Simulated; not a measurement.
# SnAs: other elements on the same sites

What happens to the structure of SnAs under Sn → Mn; Sn → Ir? Each swap replaces an element on all its sites; cell and atoms are relaxed again.

The COD entry's cell or inner coordinates are ideal or old and differ from later refinements, so a difference from it is no clean test against experiment.

Program: an electronic-structure code. Level of theory: DFT PBE, scalar-relativistic, plane waves, PAW. These are calculated values, not measurements.

1 further run of the same task is left out (set aside as unsound or not needed).

### Step 1. The structure to begin with

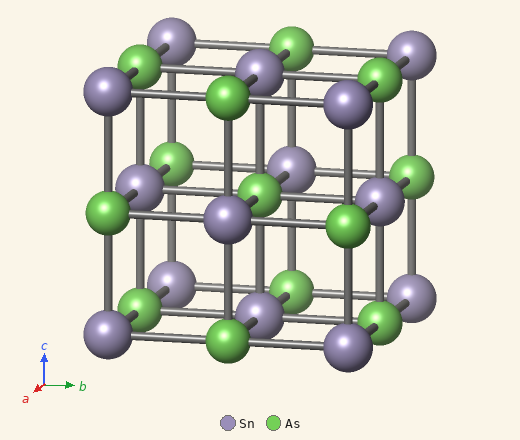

Start, viewed slightly off an axis; tin purple, arsenic green. Atoms on the faces are drawn again on the opposite ones. The cell drawn here is the conventional one.

As a file:

```
CELL_PARAMETERS angstrom
0.00000 2.90124 2.90124
2.90124 0.00000 2.90124
2.90124 2.90124 0.00000
ATOMIC_POSITIONS crystal
Sn 0.00000 0.00000 0.00000
As 0.50000 0.50000 0.50000
```

It is the result of an earlier relaxation at this level (volume 24.42 Å³/atom; gap on the mesh: none (metal)).

### Step 2. Swap Sn → Mn

MnAs starts from the relaxed positions of SnAs, with all lengths scaled by 1.000, a guess from tabulated radii. Atoms that may carry a moment start with parallel spins.

### Step 3. Probe: one point at the start (MnAs)

Contents of input.yaml:

```yaml
crystal:
  lattice:
    - [0.0, 2.9012385137, 2.9012385137]
    - [2.9012385137, 0.0, 2.9012385137]
    - [2.9012385137, 2.9012385137, 0.0]
  atoms:
    - { symbol: Mn, position: [0.0, 0.0, 0.0], spin: 4.0 }
    - { symbol: As, position: [0.5, 0.5, 0.5] }
basis:
  ecutwfc: 420
kpoints:
  mp_grid: { grid: [6, 6, 6] }
hamiltonian:
  xc: pbe
scf:
  occupations: { method: gaussian, width: 0.1 }
  lower_state_search: "off"
output:
  forces: true
  stress: true
  eigenvalues: true
  populations: true
magnetization:
  spin_polarized: true
```

Log (excerpt; [...] marks lines left out):

```text
[...]
SCF converged after 11 iterations
an eigenvalue changed by more than its tolerance at an iteration that met the thresholds in force, so the SCF went on 2 times, its first undamped step at iteration 9: the last check found none over its tolerance
Magnetization: 4.0172 μB (17.0086 up, 12.9914 down)
Absolute magnetization: 4.7438 μB (∫|ρ↑−ρ↓|, with the PAW one-centre terms)
Spin contamination: 0.3071 ħ² per cell (⟨S²⟩ above its minimum at these occupations)
Per-site moments (μB) at R_I (Å): [(4.204558523915432, 1.19676088690125), (-0.2778203082160656, 1.19676088690125)]
Free energy (F): -8754.321033 eV
[...]
E sigma→0 (E₀):  -8754.318503 eV
Entropy (-TS):   -0.005059 eV (-2.530 meV/atom)
Fermi energy:    8.060226 eV
[...]
--- Forces (eV/Å), atoms counted from 1 ---
  atom   1  Mn    -0.00000000    -0.00000000    -0.00000000
  atom   2  As     0.00000000    -0.00000000    -0.00000000
[...]
--- Stress (GPa, compression-positive) ---
      -13.415828      -0.000000       0.000000
        0.000000     -13.415828       0.000000
        0.000000       0.000000     -13.415828
  P = ⅓ Tr σ = -13.4158 GPa (-134.158 kbar)
--- Band table (eV; the first three rows and the last of 32) ---
[... band rows left out ...]
[...]
--- Löwdin populations: 2 sites ---
  site symbol       q [e]    m [muB]
     0     Mn     14.0405     4.4133
     1     As     15.8447    -0.4219
  spilling = 0.003826 (of n_electrons = 30.000000)
```

It took 1.9 s on 1 thread of an x86-64 CPU, shared host; peak memory 0.36 GiB.

Site by site:

```tsv
atom	moment in the atom's sphere (μB)	Löwdin electrons
Mn1	4.20	14.04
As2	-0.28	15.84
```

Read-out: pressure -13.4 GPa, largest force 0.00 eV/Å, gap on this mesh none (metal). Stress or forces are large, so a loose relaxation on a coarse mesh comes first.

### Step 4. Coarse relaxation (MnAs)

Contents of input.yaml:

```yaml
crystal:
  lattice:
    - [0.0, 2.9012385137, 2.9012385137]
    - [2.9012385137, 0.0, 2.9012385137]
    - [2.9012385137, 2.9012385137, 0.0]
  atoms:
    - { symbol: Mn, position: [0.0, 0.0, 0.0], spin: 4.63 }
    - { symbol: As, position: [0.5, 0.5, 0.5], spin: -0.31 }
basis:
  ecutwfc: 420
kpoints:
  mp_grid: { grid: [6, 6, 6] }
hamiltonian:
  xc: pbe
scf:
  occupations: { method: gaussian, width: 0.1 }
output:
  forces: true
  stress: true
  eigenvalues: true
  populations: true
magnetization:
  spin_polarized: true
relax:
  adjacent_minimum: "off"
  f_tol: 0.05
  max_steps: 60
  cell: { stress_tol: 0.5 }
```

Log:

```text
Warning: RAYON_NUM_THREADS=1 ignored (pool sized by the plan → 1); use --threads N
Engine: dft, x86_64-unknown-linux-gnu
Pseudopotentials: kind: paw
Pseudopotential: Mn, paw, valence charge 15, recommended cutoff 420 eV (normal), Mn.paw
Pseudopotential: As, paw, valence charge 15, recommended cutoff 420 eV (normal), As.paw
Functional definition: PBE
  parameter kappa = 0.804
  parameter beta = 0.06672455060314922
  exchange = pbe_x(kappa = kappa, mu = beta*pi^2/3)
  correlation = pbe_c(beta = beta)
Crystal: 2 atoms, lattice volume = 48.841 Å³
Basis set: ecut = 420 eV, 941 PW (Γ), exchange–correlation on 60×60×60 points (8 copies of the dense FFT grid, shifted against one another)
Bands: 22, of which v1, the nominal top of the filled ones, is band 15 counted from 1 (14 counted from 0)
Symmetry: 48 space group operations
Space group: Fm-3m (ITA 225), of the structure as read, at distance tolerance 3.7e-5 Å
Magnetic group: BNS 225.116 (UNI 1618), of the structure as read, at distance tolerance 3.7e-5 Å
k-points: 16 of 216
Non-local potential: Mn, projectors of the file, l = 0: 3, l = 1: 2, l = 2: 3, l = 3: 1
Non-local potential: As, projectors of the file, l = 0: 2, l = 1: 2, l = 2: 3, l = 3: 1
PAW form: soft (Blöchl's): semilocal exchange-correlation on the pseudo side does not see the compensation charge
PAW one-centre angular grid: Mn, 590 points (default); XC on 64 Gauss nodes
PAW one-centre angular grid: As, 590 points (default); XC on 64 Gauss nodes
Initial density: superposition of atomic densities (chi_scale 0.1, normalization cell)
Starting moments: Σ|m| = 4.94 μB on 2 of 2 sites
Initial wavefunctions: pseudopotential atomic-orbital guess
Functional: x = pbe(κ = 0.804, μ = 0.2195149727645171), c = pbe(β = 0.06672455060314922)
iter 1 solved again at ethr=4.26e-4 eV; its pass at ethr=3.10e-3 eV (dr2=1.28e-1 eV) is discarded
SCF iter   1: F=—  HF=-8753.706804 eV  |F-HF|=—  |Δ(HF+E_count)|=         —  Δρ=1.46e-2 (↑1.08e-2 ↓1.46e-2)  dr2=1.28e-1  dr2_m=2.00e-2  M=4.030 μB ∫|m|=4.759 μB  β_m=0.30  ethr=4.26e-4  ⟨swp⟩=1.0  Hψ=3693  notcnv=0
Mixer restart at iter 1: flushing history
preconditioner: auto → none  [insulator: Δε(μ)=0.190 eV  Ē_g=8.102 eV  σ=0.100 eV  W_gap=0.70  n_scr=14 (ndim 8)  ℏωp=18.4 eV  f_vac=0.000  D(μ)=0.97/eV (n_scr^D=8)  ε∞_Penn≈6.2]
SCF iter   2: F=—  HF=-8754.021752 eV  |F-HF|=—  |Δ(HF+E_count)|=         —  Δρ=1.07e-2 (↑6.26e-3 ↓1.07e-2)  dr2=3.71e-2  dr2_m=2.24e-2  M=4.007 μB ∫|m|=4.735 μB  β_m=0.30  ethr=4.26e-4  ⟨swp⟩=2.4  Hψ=1156  notcnv=0
Mixer restart at iter 2: flushing history
preconditioner: auto → Kerker (q_TF=auto, 2.515 Å⁻¹)  [metal: Δε(μ)=0.097 eV  Ē_g=7.987 eV  σ=0.100 eV  W_gap=0.50  n_scr=14 (ndim 8)  ℏωp=18.4 eV  f_vac=0.000  D(μ)=0.90/eV (n_scr^D=0)]
spin=Collinear: Kerker preconditioning applied to the charge; magnetization (m = ρ↑ − ρ↓) channel mixes plain (no charge-response kernel on spin).
SCF iter   3: F=—  HF=-8754.147249 eV  |F-HF|=—  |Δ(HF+E_count)|=   1.25e-1  Δρ=8.36e-3 (↑4.38e-3 ↓8.36e-3)  dr2=2.88e-2  dr2_m=1.11e-2  M=4.010 μB ∫|m|=4.741 μB  β_m=0.65  ethr=1.24e-4  ⟨swp⟩=1.5  Hψ=874  notcnv=0
SCF iter   4: F=—  HF=-8754.320653 eV  |F-HF|=—  |Δ(HF+E_count)|=   1.73e-1  Δρ=1.46e-3 (↑1.46e-3 ↓1.38e-3)  dr2=5.81e-3  dr2_m=5.39e-5  M=4.018 μB ∫|m|=4.752 μB  β_m=0.82  ethr=9.61e-5  ⟨swp⟩=2.0  Hψ=1240  notcnv=0  defer=9
SCF iter   5: F=—  HF=-8754.320567 eV  |F-HF|=—  |Δ(HF+E_count)|=   8.67e-5  Δρ=1.12e-3 (↑1.12e-3 ↓6.17e-4)  dr2=1.20e-3  dr2_m=3.59e-5  M=4.018 μB ∫|m|=4.751 μB  β_m=0.74  ethr=1.94e-5  ⟨swp⟩=2.0  Hψ=1034  notcnv=0  defer=9
SCF iter   6: F=—  HF=-8754.320725 eV  |F-HF|=—  |Δ(HF+E_count)|=   1.59e-4  Δρ=4.73e-4 (↑4.73e-4 ↓2.35e-4)  dr2=9.71e-5  dr2_m=2.72e-5  M=4.018 μB ∫|m|=4.747 μB  β_m=0.87  ethr=4.01e-6  ⟨swp⟩=2.0  Hψ=1232  notcnv=0  defer=9
SCF iter   7: F=—  HF=-8754.321014 eV  |F-HF|=—  |Δ(HF+E_count)|=   2.89e-4  Δρ=1.83e-4 (↑1.04e-4 ↓1.83e-4)  dr2=5.77e-5  dr2_m=3.53e-6  M=4.017 μB ∫|m|=4.745 μB  β_m=0.93  ethr=3.24e-7  ⟨swp⟩=2.5  Hψ=1031  notcnv=0  defer=9
SCF iter   8: F=—  HF=-8754.321032 eV  |F-HF|=—  |Δ(HF+E_count)|=   1.80e-5  Δρ=5.90e-5 (↑5.90e-5 ↓4.75e-5)  dr2=5.68e-6  dr2_m=1.68e-7  M=4.017 μB ∫|m|=4.745 μB  β_m=0.85  ethr=1.92e-7  ⟨swp⟩=2.0  Hψ=1038  notcnv=0  defer=9
SCF iter   9: F=—  HF=-8754.321029 eV  |F-HF|=—  |Δ(HF+E_count)|=   3.70e-6  Δρ=6.19e-5 (↑2.65e-5 ↓6.19e-5)  dr2=3.72e-6  dr2_m=1.86e-7  M=4.017 μB ∫|m|=4.745 μB  β_m=0.77  ethr=1.89e-8  ⟨swp⟩=2.0  Hψ=1052  notcnv=0  defer=9
SCF iter  10: F=—  HF=-8754.321031 eV  |F-HF|=—  |Δ(HF+E_count)|=   2.45e-6  Δρ=4.61e-5 (↑1.52e-5 ↓4.61e-5)  dr2=2.31e-6  dr2_m=1.44e-7  M=4.017 μB ∫|m|=4.745 μB  β_m=0.89  ethr=1.24e-8  ⟨swp⟩=2.2  Hψ=959  notcnv=0  defer=9
SCF iter  11: F=—  HF=-8754.321033 eV  |F-HF|=—  |Δ(HF+E_count)|=   1.84e-6  Δρ=1.52e-5 (↑1.52e-5 ↓9.88e-6)  dr2=2.74e-7  dr2_m=4.96e-9  M=4.017 μB ∫|m|=4.745 μB  β_m=0.94  ethr=7.71e-9  ⟨swp⟩=2.0  Hψ=878  notcnv=0  defer=9
SCF iter  12: F=—  HF=-8754.321033 eV  |F-HF|=—  |Δ(HF+E_count)|=   2.98e-8  Δρ=2.21e-6 (↑2.21e-6 ↓1.78e-6)  dr2=7.48e-9  dr2_m=8.13e-11  M=4.017 μB ∫|m|=4.745 μB  β_m=0.97  ethr=9.13e-10  ⟨swp⟩=2.0  Hψ=841  notcnv=0  defer=9
SCF iter  13: F=-8754.321033 eV  HF=-8754.321033 eV  |F-HF|=4.69e-10  |Δ(HF+E_count)|=   2.75e-9  Δρ=7.01e-7 (↑3.82e-7 ↓7.01e-7)  dr2=8.56e-10  dr2_m=1.41e-11  M=4.017 μB ∫|m|=4.745 μB  ethr=2.49e-11  ⟨swp⟩=2.8  Hψ=1913  notcnv=0
SCF 1 converged in 13 iterations: F = -8754.321033 eV  dr2 = 8.56e-10
relax step   1: F+E_penalty+E_count = -8754.32103303 eV  Δ(F+E_penalty+E_count) = +0.000e0 eV  max|allowed force component| = 2.301e-30 eV/Å  Δτ_max = 0.0000 Å  P = -13.416 GPa  Ω = 48.841 Å³  (13 SCF iters, dr2 threshold 1.00e-7 eV, accepted)
[... 16 lines left out ...]
relax step   2: F+E_penalty+E_count = -8754.84834348 eV  Δ(F+E_penalty+E_count) = -5.273e-1 eV  max|allowed force component| = 8.053e-31 eV/Å  Δτ_max = 0.0000 Å  P = -10.571 GPa  Ω = 42.040 Å³  energy of the carried Pulay correction = +1.421e-3 eV  (8 SCF iters, dr2 threshold 2.00e-7 eV, accepted)
[... 16 lines left out ...]
relax step   3: F+E_penalty+E_count = -8755.11917625 eV  Δ(F+E_penalty+E_count) = -2.708e-1 eV  max|allowed force component| = 8.875e-31 eV/Å  Δτ_max = 0.0000 Å  P = -3.185 GPa  Ω = 35.902 Å³  energy of the carried Pulay correction = +2.901e-3 eV  (10 SCF iters, dr2 threshold 2.00e-7 eV, accepted)
[... 16 lines left out ...]
relax step   4: F+E_penalty+E_count = -8755.13543623 eV  Δ(F+E_penalty+E_count) = -1.626e-2 eV  max|allowed force component| = 1.052e-30 eV/Å  Δτ_max = 0.0000 Å  P = +1.332 GPa  Ω = 33.781 Å³  energy of the carried Pulay correction = +3.463e-3 eV  (10 SCF iters, dr2 threshold 2.00e-7 eV, accepted)
[... 12 lines left out ...]
relax step   5: F+E_penalty+E_count = -8755.13729460 eV  Δ(F+E_penalty+E_count) = -1.858e-3 eV  max|allowed force component| = 1.939e-30 eV/Å  Δτ_max = 0.0000 Å  P = -0.226 GPa  Ω = 34.380 Å³  energy of the carried Pulay correction = +3.302e-3 eV  (8 SCF iters, dr2 threshold 2.00e-7 eV, accepted)
[... 14 lines left out ...]
relax step   6: F+E_penalty+E_count = -8755.13434148 eV  Δ(F+E_penalty+E_count) = +2.953e-3 eV  max|allowed force component| = 3.254e-30 eV/Å  Δτ_max = 0.0000 Å  P = -0.244 GPa  Ω = 34.380 Å³  stress off target by 2.44e-1 GPa  SCF on the basis re-selected at this cell (its energy is not comparable with the rows above)  (9 SCF iters)
basis re-selected at this cell: Δ(F+E_penalty+E_count) = +2.953e-3 eV, ΔP = -0.018 GPa vs the last step (what re-selecting the basis moved, of the pressure what is left beyond the Pulay correction that the steps carried, after the strain that the cell walked since its last selection, with what the two solves' SCF thresholds leave and, on support functions, any second-order correction that the steps lacked; it is no measure of the basis error at this ecutwfc). The dense FFT grid was sized anew with the basis: this SCF ran on 25×25×25 points, the steps before it on 30×30×30, so part of this shift can come from that change (see relax.cell in the input reference). This SCF's stress stands 2.44e-1 GPa from its target on what of the cell is left free (relax.cell.stress_tol is 5.00e-1 GPa) and its largest allowed force component is 3.25e-30 eV/Å (relax.f_tol is 5.00e-2 eV/Å): within both
SCF converged after 9 iterations
Magnetization: 3.6525 μB (16.8262 up, 13.1738 down)
Absolute magnetization: 3.9427 μB (∫|ρ↑−ρ↓|, with the PAW one-centre terms)
Spin contamination: 0.1396 ħ² per cell (⟨S²⟩ above its minimum at these occupations)
Per-site moments (μB) at R_I (Å): [(3.563977741145002, 1.0645887357262116), (-0.09892610368646967, 1.0645887357262116)]
Free energy (F): -8755.134341 eV
Harris-Foulkes:  -8755.134341 eV  (|F-HF|=3.82e-11)
Internal energy: -8755.130661 eV  (E = F + TS)
E sigma→0 (E₀):  -8755.132501 eV
Entropy (-TS):   -0.003680 eV (-1.840 meV/atom)
Fermi energy:    13.142521 eV
--- Per-component energies (eV) ---
  E_band       = -462.726974
  E_kinetic    = 405.417336
  E_local      = -3540.733423  (includes V_loc(G=0)·N_el)
  E_nonlocal   = -422.274323
  E_hartree    = 1695.806313
  E_xc         = -191.727642
  E_vxc        = -223.233944  (∫ρ·V_xc dr)
  E_paw        = -3139.722574  (= ΣΔE_a)
  E_vpaw       = -73.515541  (= ΣTr[D̂ρ^β])
  E_aug_tail   = -0.000007  (compensation charges beyond the density's cutoff)
  E_ewald      = -3561.896341
  E_smearing   = -0.003680  (= −TS)
  E_closure    = 0.000000  (closes the sum)
  Σ components = -8755.134341   (vs F -8755.134341, Δ=0.00e0)
--- Forces (eV/Å), atoms counted from 1 ---
  atom   1  Mn    -0.00000000    -0.00000000    -0.00000000
  atom   2  As     0.00000000     0.00000000    -0.00000000
  max |Σ_I F_I| component: 2.70e-30 eV/Å
--- Stress (GPa, compression-positive) ---
       -0.243723       0.000000      -0.000000
        0.000000      -0.243723       0.000000
       -0.000000       0.000000      -0.243723
  P = ⅓ Tr σ = -0.2437 GPa (-2.437 kbar)
--- Band table (eV; the first three rows and the last of 32) ---
  k-point 0 ↑: bands = ["-68.3136", "-37.0616", "-37.0616", "-37.0616", "-22.4224", "-22.4224", "-22.4051", "-22.4051", "-22.4051", "-0.0032", "10.0409", "10.0409", "10.0409", "10.3267", "10.3267", "14.0473", "14.0473", "14.0473", "18.0561", "22.7753", "22.7753", "22.7753"]
  k-point 1 ↑: bands = ["-68.3134", "-37.0641", "-37.0620", "-37.0620", "-22.4217", "-22.4217", "-22.4047", "-22.4043", "-22.4043", "0.3857", "9.6408", "9.8620", "9.8620", "10.2370", "10.2370", "12.3019", "14.5641", "14.5641", "19.1323", "21.6308", "22.2628", "22.2628"]
  k-point 2 ↑: bands = ["-68.3131", "-37.0692", "-37.0630", "-37.0630", "-22.4205", "-22.4205", "-22.4040", "-22.4027", "-22.4027", "1.4174", "7.8200", "9.2807", "9.2807", "10.4871", "10.4871", "11.2338", "15.5081", "15.5081", "17.8956", "20.1727", "20.1727", "23.9514"]
  k-point 15 ↓: bands = ["-64.4210", "-33.2531", "-33.2497", "-33.2485", "-22.4352", "-22.4318", "-22.4234", "-22.4197", "-22.4178", "2.5486", "8.4761", "9.7506", "10.1089", "13.6587", "14.0422", "14.4192", "14.4949", "14.5737", "18.8000", "21.1977", "24.0710", "24.2100"]
--- Relaxed structure (5 steps of the walk, 5 accepted, 1 SCFs on fresh bases) ---
  F+E_penalty+E_count = -8755.13434148 eV   max|allowed force component| = 3.254e-30 eV/Å   (the final SCF, on the basis selected at the relaxed cell)
  cell:  # Å, volume = 34.3798 Å³
    - [-2.0301872943568366e-34, 2.5808211775180894, 2.5808211775180894]
    - [2.580821177518089, 7.1892514776636225e-34, 2.5808211775180894]
    - [2.580821177518089, 2.5808211775180894, -1.4155580428888059e-33]
  atoms:
    - { symbol: Mn, position: [8.643623300577294e-36, -3.111704388208238e-36, -1.5558521941039166e-35] }
    - { symbol: As, position: [0.5, 0.5, 0.5] }
--- Löwdin populations: 2 sites ---
  site symbol       q [e]    m [muB]
     0     Mn     14.1948     3.7939
     1     As     15.6784    -0.1529
  spilling = 0.004225 (of n_electrons = 30.000000)
```

Wall time 8.9 s (1 thread of an x86-64 CPU, shared host); peak memory 0.42 GiB.

Step by step:

```
step  E - E(step 1) (eV/cell)  largest force component (eV/Å)  pressure (GPa)  volume (Å³)
   1                   0.0000                          0.0000          -13.42        48.84
   2                  -0.5273                          0.0000          -10.57        42.04
   3                  -0.7981                          0.0000           -3.18        35.90
   4                  -0.8144                          0.0000            1.33        33.78
   5                  -0.8163                          0.0000           -0.23        34.38
   6                  -0.8133                          0.0000           -0.24        34.38
```

Step 1 is the start. Step 6 repeats the geometry before it on a plane-wave basis chosen anew for that cell, so its energy need not be comparable with the rows above.

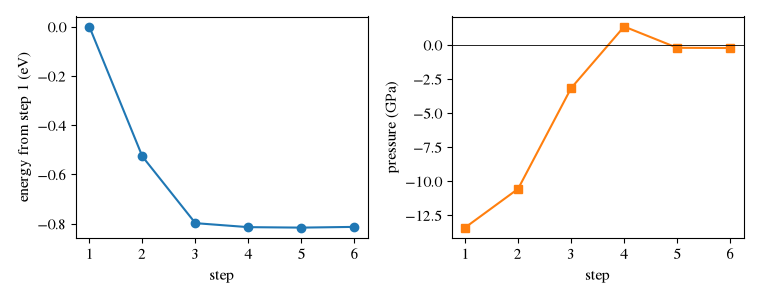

Energy and pressure along the relaxation.

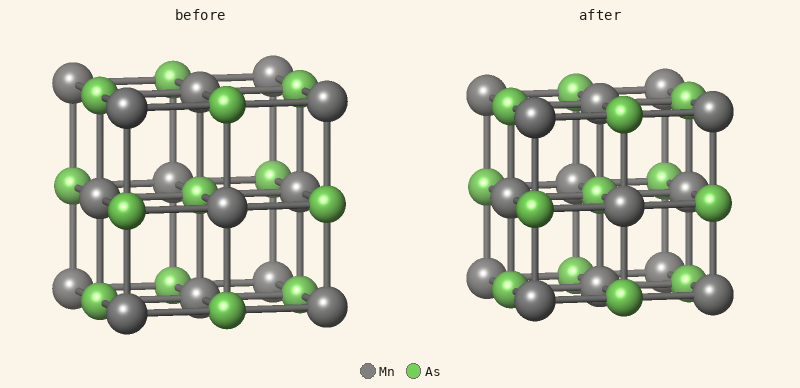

Before and after, at one scale.

Lengths and angles in the start's conventional setting:

|  | before | after | change |
| --- | --- | --- | --- |
| a (Å) | 5.802 | 5.162 | -11.0 % |
| b (Å) | 5.802 | 5.162 | -11.0 % |
| c (Å) | 5.802 | 5.162 | -11.0 % |
| volume (Å³/atom) | 24.42 | 17.19 | -29.6 % |
| shortest distance (Å) | 2.901 | 2.581 | -11.0 % |
| space group (0.01 Å) | Fm-3m | Fm-3m | same |

Forces and stress were held to the start's 48 operations: a distortion of lower symmetry was not tested.

Per atom:

```tsv
atom	moment in the atom's sphere (μB)	Löwdin electrons
Mn1	3.56	14.19
As2	-0.10	15.68
```

[end of part 1 of 4]
